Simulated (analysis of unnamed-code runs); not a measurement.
# V_H in MgH₂: formation energy and charge states

An H vacancy (V_H) in MgH₂ (P4₂/mnm), in a supercell of 72 atoms. The energies are PBEsol results of GPAW. Formation energies are given with chemical potentials of the pure elements. For H this is the H-rich limit, where the defect costs the most; under Mg-rich conditions every energy is 0.31 eV lower. Each straight piece belongs to one charge state, whose charge is the slope; dots mark the transition levels.

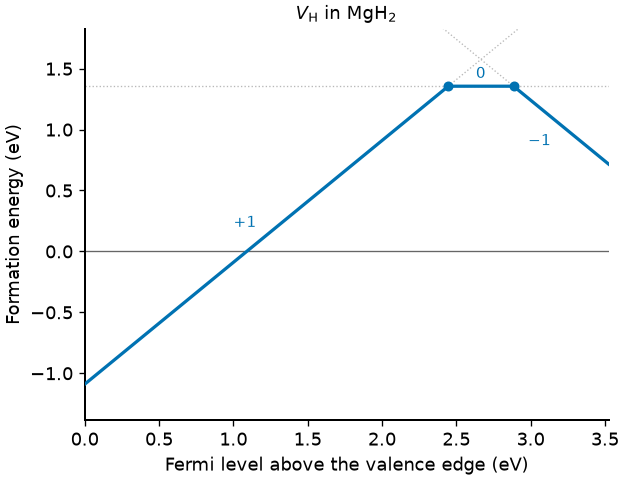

**Which charge state is the lowest with the Fermi level 2.8 eV above the valence edge, and what does the defect cost there?** 0, at 1.36 eV.

**Where is the level ε(+1/0)?** 2.45 eV above the valence edge, which is 1.08 eV below the conduction edge.

**Does it act as a donor or an acceptor when the Fermi level is in the middle of the gap?** As a donor: it is positively charged.

Where a line runs below zero the crystal would take up the defect until the Fermi level has moved. Charge states from +1 to −1 were run. The corrections for finite cell size reach 0.18 eV. PBEsol gives a gap of 3.52 eV, probably less than the measured one, and it can misplace deep levels by an eV or more.

Values given without a source come from calculations.

Measured cost of this study's runs, whether or not they are used above, on shared hosts:

| program | run | level | formula | atoms | charge | k-mesh | cutoff | hardware | wall time |
| --- | --- | --- | --- | --- | --- | --- | --- | --- | --- |
| unnamed code | relaxation of atoms | PBEsol | MgH2 | 6 | 0 | 6×6×9 | 420 eV | 4 threads of Arm Neoverse N1 | 2.5 s |
| unnamed code | SCF | PBEsol | MgH2 | 6 | 0 | 8×8×12 | 420 eV | 4 threads of Arm Neoverse N1 | 2.1 s |
| unnamed code | SCF | PBEsol | MgH2 | 72 | 0 | 1×1×1 | 420 eV | 4 threads of Arm Neoverse N1 | 8.8 s |
| unnamed code | relaxation of atoms | PBEsol | Mg24H47 | 71 | -1 | 1×1×1 | 420 eV | 4 threads of Arm Neoverse N1 | 43 s |
| unnamed code | relaxation of atoms | PBEsol, spin-polarised | Mg24H47 | 71 | 0 | 1×1×1 | 420 eV | 4 threads of Arm Neoverse N1 | 68 s |
| unnamed code | relaxation of atoms | PBEsol | Mg24H47 | 71 | +1 | 1×1×1 | 420 eV | 4 threads of Arm Neoverse N1 | 36 s |
